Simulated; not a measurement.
# The (111) face of fcc Sr (6-atom slab): surface electronic structure, part 2 of 3

Wanted: the bands by layer, the work function or ionisation potential, and valence spectra of the (111) face of fcc Sr (6-atom slab).

DFT, PBE, plane-wave PAW, default files, scalar-relativistic (the session's first sound run).

So far, work function, upper face (eV): step 3 (relaxation) 2.58.

**4. Layer-resolved bands, DOS and potential**

This is the main run. States are solved along the surface zone's path and weighed by where they lie along the normal, since photoemission sees the top layers.

input.yaml reads:

```yaml
crystal:
  lattice:
    - [4.3025326315, 0.0, 0.0]
    - [2.1512663157, 3.7261025595, 0.0]
    - [0.0, 0.0, 33.5650159147]
  atoms:
    - { symbol: Sr, position: [0.0, 0.0, 0.755313024] }
    - { symbol: Sr, position: [0.3333333333, 0.3333333333, 0.6550854992] }
    - { symbol: Sr, position: [0.6666666667, 0.6666666667, 0.55233132] }
    - { symbol: Sr, position: [1.0, 0.0, 0.44766868] }
    - { symbol: Sr, position: [0.3333333333, 0.3333333333, 0.3449145008] }
    - { symbol: Sr, position: [0.6666666667, 0.6666666667, 0.244686976] }
kpoints:
  mp_grid: { grid: [12, 12, 1] }
scf:
  occupations: { method: fermi_dirac, width: 0.05 }
  n_extra_bands: 18
hamiltonian:
  xc: pbe
  pseudopotentials: { kind: paw }
output:
  forces: true
  write_potential: true
  volumetric_format: []
  efg: { contact_densities: true }
  dos:
    projected: true
    de: 0.05
    e_range: [-30, 12]
    method: { smearing: { sigma: 0.15, scheme: gaussian } }
  eigenstates:
    kpoints:
      - [-0.33333333, 0.33333333, 0.0]
      - [-0.36666667, 0.31666667, 0.0]
      - [-0.4, 0.3, 0.0]
      - [-0.43333333, 0.28333333, 0.0]
      - [-0.46666667, 0.26666667, 0.0]
      - [0.5, 0.25, 0.0]
      # [... 40 more points ...]
      - [-0.36666667, 0.26666667, 0.0]
      - [-0.35, 0.3, 0.0]
    e_range: [-8.0, 4.0]
    unfold:
      supercell_matrix: [[1, 0, 0], [0, 1, 0], [0, 0, 1]]
      layers:
        axis: 3
        edges: [0.125516, 0.294801, 0.449886, 0.550114, 0.705199, 0.874484]
```

Command:

```sh
$ dft run input.yaml --threads 2 --pin off --max-ram 4096MiB --backend cpu --events-out ev --progress --plain --runs-dir out
```

Numbers of over 12 decimals in the logs are rounded to 6 here.

Output:

```text
[...]
Crystal: 6 atoms, lattice volume = 538.104 Å³
Basis set: ecut = 420 eV, 10439 PW (Γ), exchange–correlation on 60×60×450 points (8 copies of the dense FFT grid, shifted against one another)
Bands: 48, of which v1, the nominal top of the filled ones, is band 30 counted from 1 (29 counted from 0)
Symmetry: 12 space group operations
[...]
k-points: 19 of 144
[...]
SCF iter   1: F=—  HF=-21264.744795 eV  |F-HF|=—  |Δ(HF+E_count)|=         —  Δρ=2.78e-3  dr2=3.45e0  ethr=1.77e-3  ⟨swp⟩=13.3  Hψ=6229  notcnv=0  defer=21
[...]
SCF iter   8: F=-21264.673611 eV  HF=-21264.673611 eV  |F-HF|=1.93e-9  |Δ(HF+E_count)|=   1.47e-8  Δρ=7.34e-7  dr2=1.23e-8  ethr=1.67e-10  ⟨swp⟩=22.8  Hψ=8103  notcnv=0
SCF 1 converged in 8 iterations: F = -21264.673611 eV  dr2 = 1.23e-8
[...]
SCF converged after 8 iterations
Free energy (F): -21264.673611 eV
[...]
Internal energy: -21264.605343 eV  (E = F + TS)
E sigma→0 (E₀):  -21264.639477 eV
Entropy (-TS):   -0.068268 eV (-11.378 meV/atom)
Fermi energy:    2.204990 eV
[...]
--- Forces (eV/Å), atoms counted from 1 ---
  atom   1  Sr    -0.00000000    -0.00000000     0.01329523
  atom   2  Sr    -0.00000000     0.00000000    -0.01058446
  atom   3  Sr     0.00000000     0.00000000    -0.04562952
  atom   4  Sr    -0.00000000    -0.00000000     0.04562952
  atom   5  Sr     0.00000000    -0.00000000     0.01058446
  atom   6  Sr     0.00000000     0.00000000    -0.01329523
  max |Σ_I F_I| component: 1.21e-17 eV/Å
[...]
atom   1  Sr V_zz =    +4.092914   η = 0.0000   by run symmetry: allowed
            electrostatic potential = -5499.960296 V   contact ρ = 401090.643375 e/Å³
  atom   2  Sr V_zz =    +1.675107   η = 0.0000   by run symmetry: allowed
            electrostatic potential = -5500.359049 V   contact ρ = 401087.846814 e/Å³
  atom   3  Sr V_zz =    +0.944235   η = 0.0000   by run symmetry: allowed
            electrostatic potential = -5500.280933 V   contact ρ = 401087.735884 e/Å³
  atom   4  Sr V_zz =    +0.944235   η = 0.0000   by run symmetry: allowed
            electrostatic potential = -5500.280933 V   contact ρ = 401087.735884 e/Å³
  atom   5  Sr V_zz =    +1.675107   η = 0.0000   by run symmetry: allowed
            electrostatic potential = -5500.359049 V   contact ρ = 401087.846814 e/Å³
  atom   6  Sr V_zz =    +4.092914   η = 0.0000   by run symmetry: allowed
            electrostatic potential = -5499.960296 V   contact ρ = 401090.643375 e/Å³
--- Band table (eV; the first three rows and the last of 19) ---
  k-point 0: bands = [... 26 lower, -0.7561, -0.2380, 0.3587, 0.8696, 2.3025, 2.4661, 2.7424, 3.1638, ... 14 higher]
  k-point 1: bands = [... 26 lower, -0.6630, -0.1469, 0.4491, 0.9653, 2.3061, 2.4928, 2.7661, 3.1658, ... 14 higher]
  k-point 2: bands = [... 26 lower, -0.3932, 0.1151, 0.7064, 1.2354, 2.3131, 2.5632, 2.8306, 3.1565, ... 14 higher]
  k-point 18: bands = [... 26 lower, 2.0136, 2.0371, 2.1265, 2.1265, 2.2990, 2.2997, 2.2997, 2.5477, ... 14 higher]
```

Elapsed: 45 s, on 2 threads of Arm Neoverse V2, shared host; peak memory 1.2 GiB.

This step gave:

```yaml
share_of_occupied_states_in_no_projected_shell: 0.0561 of the occupied states in the window
dos_at_the_fermi_level: 8.579 states/eV/cell
```

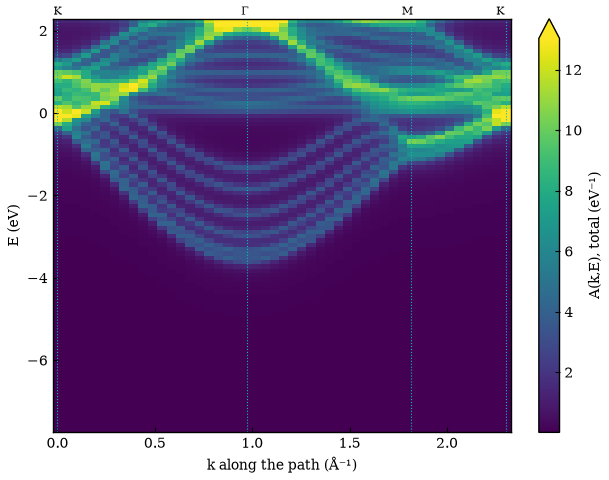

A(k,E), total over k along the path and E. Zero: Fermi level.

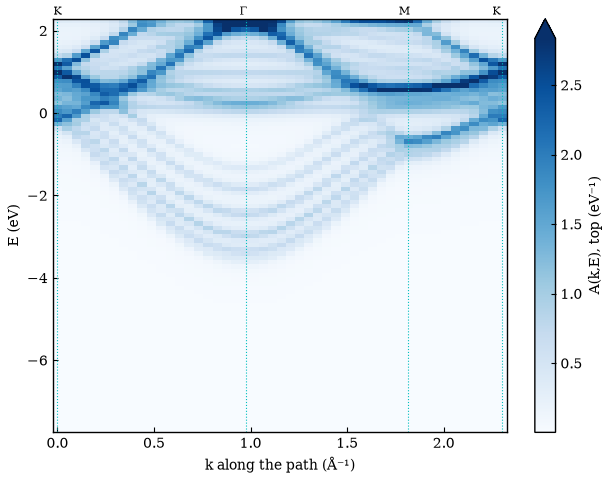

A(k,E), top over k along the path and E. Zero: Fermi level.

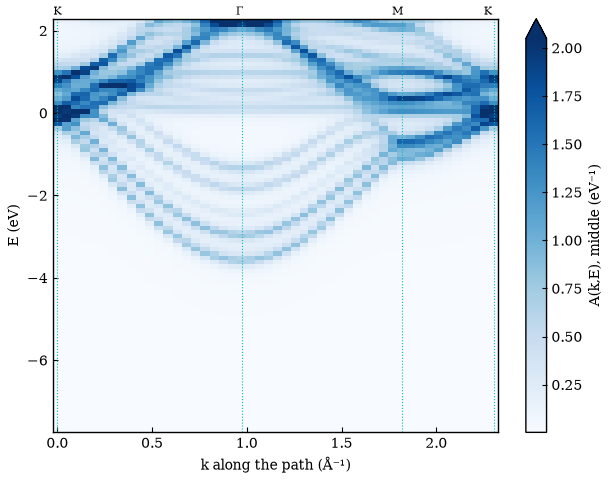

A(k,E), middle over k along the path and E. Zero: Fermi level.

Peaks of A(k,E) at the labelled points: for each region the eleven nearest the zero at most, each over 6 % of that point's highest, and the highest may be left out; weight and spread sum the levels within three half widths or 0.3 eV, so near peaks share levels. Peaks of the spectral function, the first 40 of 71 rows:

```
point  weight on  E (eV)  A (1/eV)  weight near the peak  rms spread of levels (eV)
    K      total   -0.16     16.63                     9                      0.128
    K      total    0.08     13.97                    10                      0.192
    K      total    0.34     9.958                     6                      0.169
    K      total    0.54     7.728                     6                      0.202
    K      total    0.84     10.93                     5                      0.111
    K      total    0.94     10.65                     7                      0.186
    K      total     1.2      8.01                     4                      0.121
    K        top   -0.16     2.256                 1.222                      0.127
    K        top    0.08     1.977                 1.297                      0.182
    K        top    0.34      1.35                  0.88                      0.186
    K        top    0.96     2.901                 1.909                      0.184
    K        top     1.2     2.798                 1.406                       0.12
    K     middle    -0.2     2.544                 1.702                      0.144
    K     middle     0.1     3.385                 1.606                      0.153
    K     middle    0.82     2.215                 1.008                      0.124
    Γ      total   -3.36     4.012                     2                      0.109
    Γ      total   -2.96     3.633                     1                          0
    Γ      total   -2.44     3.504                     1                          0
    Γ      total   -1.84     3.477                     1                          0
    Γ      total   -1.34     3.425                     1                          0
    Γ      total    0.12     4.454                     2                      0.082
    Γ      total    0.26     4.642                     3                      0.182
    Γ      total    0.54     4.073                     2                      0.138
    Γ      total    0.96     3.873                     1                          0
    Γ      total     1.4     4.025                     1                          0
    Γ      total    2.28     21.75                    11                        0.1
    Γ        top   -3.36     0.719                 0.266                      0.097
    Γ        top   -2.96     0.874                 0.249                          0
    Γ        top   -2.44     0.803                 0.232                          0
    Γ        top   -1.84     0.638                 0.185                          0
    Γ        top   -1.34     0.367                   0.1                          0
    Γ        top    0.26     1.442                 0.813                      0.168
    Γ        top    0.54     0.969                 0.581                      0.135
    Γ        top    0.96     0.776                 0.198                          0
    Γ        top     1.4     0.751                 0.183                          0
    Γ        top    2.16     4.667                 2.095                      0.106
    Γ     middle   -3.58     0.833                 0.267                      0.052
    Γ     middle   -2.96      0.85                 0.254                          0
    Γ     middle   -2.44       0.3                 0.076                          0
    Γ     middle   -1.84     0.547                 0.158                          0
```

The DOS has structure finer than the step of the table below, so its rows give means over 2.5 eV, whole bins alone (the curve runs from -21.0 to 2.02 eV). Peaks (eV: height): total -18.57: 77.3, 0.62: 18.3; Sr 4d* 0.62: 17.9; Sr 5s -2.27: 2.56, -1.77: 3.44, -1.27: 4.41; Sr 5p -2.27: 0.0351, -1.77: 0.0446, -1.38: 0.0421; Sr 4p -18.57: 77.1.

* holds the states left over by the projection beside any projected weight of its own. Table of DOS by E, zero at the Fermi level; means over each step; values in states/eV/cell:

```
E (eV)    total  Sr 4d*    Sr 5s   Sr 5p  Sr 4p
 -17.5     9.11       0   0.0218       0   9.09
 -15.0        0       0        0       0      0
 -12.5        0       0        0       0      0
 -10.0        0       0        0       0      0
  -7.5        0       0        0       0      0
  -5.0  0.00101       0  0.00100  2.1e-6      0
  -2.5     2.08  0.0823     1.97  0.0230      0
   0.0     9.45    7.48     1.97  0.0110      0
```

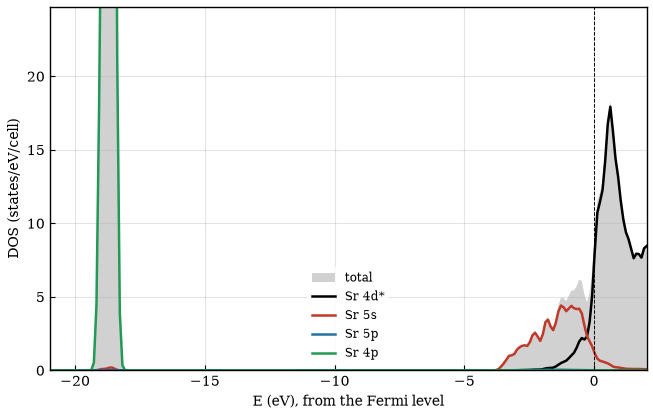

DOS against E. The peaks of deep states run off the scale.

Simulated valence spectra by photon energy, shown to 13 eV, since a deeper line would dwarf them at some energies; the 100 % can be that line's tail at the edge; this run's widths, added to any smearing of the DOS itself: Gaussian 0.2 eV, Lorentzian 0.1 eV. Table of intensity by binding energy, zero at the Fermi level; values in % of the maximum within 13 eV:

```
binding energy (eV)  21.2 eV  100 eV  150 eV  1486.7 eV  8047.8 eV
                 -1    0.860    1.08    1.18       1.35       1.02
                  0     76.2    44.5    72.0       59.0       25.5
                  1     30.2    92.4    70.9       86.1       98.8
                  2     5.29    53.6    33.6       46.3       61.1
                  3     1.41    26.4    16.0       23.3       31.7
                  4    0.162    1.11   0.813       1.38       1.40
                  5   0.0841   0.437   0.390      0.822      0.602
                  6   0.0542   0.306   0.312      0.772      0.473
                  7   0.0381   0.262   0.297      0.821      0.450
                  8   0.0283   0.255   0.311      0.927      0.475
                  9   0.0219   0.271   0.348       1.09      0.535
                 10   0.0174   0.307   0.410       1.33      0.635
                 11   0.0142   0.368   0.505       1.68      0.786
                 12        -   0.467   0.652       2.20       1.02
```

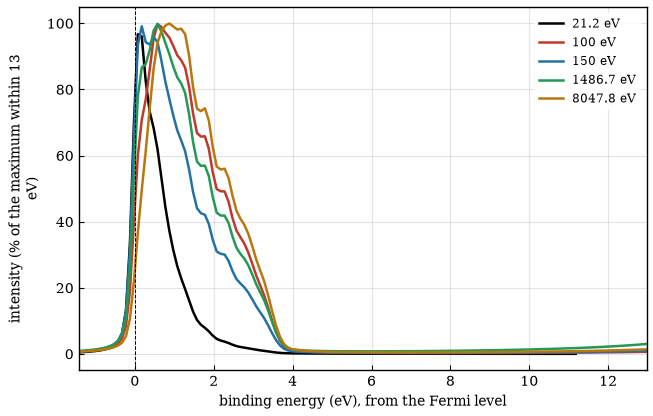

Intensity against binding energy.

Maxima picked by a test of local sharpness, so broad peaks and shoulders can be missing; peaks within 0.45 eV of a curve's cut are left out. Valence peaks, by row:

```
photon energy (eV)  binding energy (eV)  height (% of the maximum within 13 eV)  main shell  its share (%)
              21.2                  0.1                                     100      Sr 4d*          98.96
               100                18.85                                    1557       Sr 4p          99.86
               100                18.65                                    1548       Sr 4p          99.83
               100                 2.25                                   49.46       Sr 5s          98.27
               100                 1.75                                   66.13       Sr 5s          96.75
               100                  0.6                                     100       Sr 5s           80.6
               150                 18.6                                    2324       Sr 4p          99.93
               150                  0.5                                   96.11      Sr 4d*          54.11
               150                 0.15                                     100      Sr 4d*          78.67
              1487                 18.6                                    9072       Sr 4p          99.97
              1487                 1.75                                    57.2       Sr 5s          93.15
              1487                 0.55                                     100       Sr 5s          64.99
              8048                 18.6                                    4168       Sr 4p          99.92
              8048                 2.25                                   56.25       Sr 5s           99.4
              8048                 1.75                                   74.44       Sr 5s          99.33
              8048                 0.85                                     100       Sr 5s          98.33
```

The planar mean, electrostatic potential oscillates, so the rows of the table below give means over windows of 3.43 Å about each position, cut where the curve ends. Its maxima inside the range that stand out by 2 % of the span (Å: eV): 9.8: 1.38, 13.3: 1.51, 16.9: 1.61, 20.3: 1.51, 23.7: 1.38. Its minima: 8.2: -14.6, 11.6: -14.3, 15.1: -14.5, 18.5: -14.5, 21.9: -14.3, 25.4: -14.6.

From the Fermi level. The planar mean, electrostatic potential by z; means over each step:

```
z (Å)  planar mean, electrostatic potential (eV)
 1.72                                       2.58
 5.15                                       2.20
 8.58                                      -4.30
12.01                                      -4.07
15.44                                      -4.07
18.87                                      -4.10
22.30                                      -4.10
25.73                                      -4.27
29.16                                       2.48
32.59                                       2.58
```

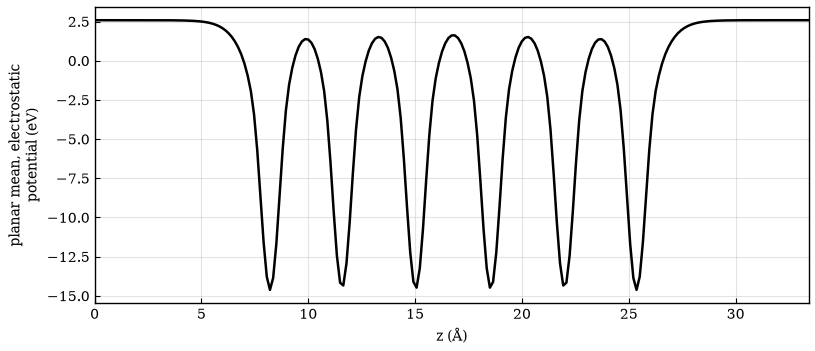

Planar mean, electrostatic potential, plotted against z.

Table of broadened DOS, unweighted empty DOS by E, zero at the Fermi level; read off at these points:

```
E (eV)  broadened DOS, unweighted empty DOS (states/eV/cell)
-0.925                                                1.0e-4
-0.825                                                7.3e-4
-0.625                                                0.0200
-0.525                                                0.0788
-0.325                                                 0.699
-0.225                                                  1.60
-0.125                                                  3.09
-0.025                                                  5.16
 0.075                                                  7.54
 0.175                                                  9.90
 0.375                                                  13.7
 0.475                                                  14.9
 0.575                                                  15.5
 0.675                                                  15.5
 0.775                                                  14.9
 0.875                                                  13.9
 1.075                                                  11.6
 1.175                                                  10.5
 1.375                                                  9.02
 1.475                                                  8.55
```

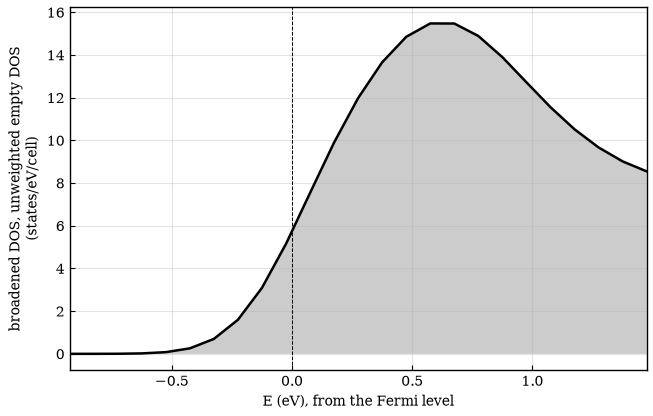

Broadened DOS, unweighted empty DOS against E.

Recipe: projected DOS times atomic cross section and asymmetry factor (linear light, 0° from the polarisation), occupied states only, Fermi edge at 300 K, a Lorentzian width of 0.1 eV growing by 0 eV per eV of binding energy, and a resolution of 0.2 eV. Each atom is damped by exp[−depth/(λ cos θ)], θ = 0° from the normal, λ from the universal curve. Curves are cut 10 eV under the photon energy, above any shell that the free atom's threshold puts out of reach, or at the lower edge of the window: 11.2 eV at 21.2 eV, 21 eV at 100 eV, 21 eV at 150 eV, 21 eV at 1486.7 eV and 21 eV at 8047.8 eV. A star in tables and legends marks shells that hold the states left over by the projection (5.6 % of the filled ones), a stand-in for orbitals that the files don't project on. Matrix elements of the solid and inelastic losses aren't modelled, nor non-dipole terms, which matter above 3 keV.

Share of each shell in the spectrum's area (%), by photon energy:

```
 shell  21.2 eV  100 eV  150 eV  1486.7 eV  8047.8 eV
 Sr 5s      6.7    13.2     5.8        2.6        7.6
 Sr 4p      0.0    84.7    90.5       96.6       92.3
Sr 4d*     93.2     2.1     3.7        0.8        0.1
```

Cross sections used, in Mb an electron:

```
 shell  21.2 eV  100 eV  150 eV  1486.7 eV  8047.8 eV
 Sr 5s    0.031   0.011  0.0066     1.6e-4     5.2e-6
 Sr 4p        -   0.056   0.046     0.0018     2.3e-5
Sr 4d*      2.5   0.023   0.028     2.4e-4     5.6e-7
```

Regions along c: top from 23.7 to 29.4 Å, middle from 15.1 to 18.5 Å. The middle region lies between layers and holds no atom.

States with weight above 0.08 nearest the zero at K of the zone, within the window kept, -3.6 to 2.3 eV (levels that the program groups as degenerate share a row):

```
E (eV)  weight, total  weight, top  weight, middle
 -0.23           1.00         0.15            0.20
 -0.19           2.00         0.14            0.45
 -0.17           1.00         0.24            0.04
 -0.08           2.00         0.27            0.08
  0.09           1.00         0.15            0.51
  0.10           2.00         0.27            0.43
  0.34           2.00         0.23            0.10
  0.53           1.00         0.23            0.09
  0.67           1.00         0.20            0.20
  0.83           2.00         0.30            0.54
```

States with weight above 0.08 nearest the zero at Γ of the zone, within the window kept, -3.6 to 2.3 eV (levels that the program groups as degenerate share a row):

```
E (eV)  weight, total  weight, top  weight, middle
 -1.85           1.00         0.18            0.16
 -1.33           1.00         0.10            0.19
  0.10           1.00         0.23            0.14
  0.26           1.00         0.35            0.05
  0.54           1.00         0.23            0.14
  0.96           1.00         0.20            0.16
  1.41           1.00         0.18            0.16
  1.92           1.00         0.14            0.09
  2.12           2.00         0.49            0.23
  2.15           2.00         0.75            0.05
```

States with weight above 0.08 nearest the zero at M of the zone, within the window kept, -3.6 to 2.3 eV (levels that the program groups as degenerate share a row):

```
E (eV)  weight, total  weight, top  weight, middle
 -0.70           1.00         0.15            0.27
 -0.65           1.00         0.27            0.02
 -0.64           1.00         0.17            0.14
  0.04           1.00         0.08            0.29
  0.13           1.00         0.20            0.07
  0.27           1.00         0.21            0.11
  0.36           1.00         0.10            0.09
  0.37           1.00         0.01            0.40
  0.60           1.00         0.48            0.00
  0.60           1.00         0.49            0.00
```

The largest force component on a free atom is 0.013 eV/Å, so the atoms are at rest for these settings too. At the Fermi level the DOS is 8.58 states/eV a cell.

(Part 2 of 3 ends here.)

[Logs are printed without paths, hosts, clocks, repeated set-up lines and the standing remarks that a program may print on its own settings, such as how far it seeks lower states.]

[Hosts, paths, dates, database ids (printed as entryN), source tags and the programs' standing remarks are cut or masked in the printed files.]

[Maps of the electrostatic potential energy from the program leave out the sawtooth potential of an applied field or a dipole correction, so their vacuum need not be flat; work functions include it.]
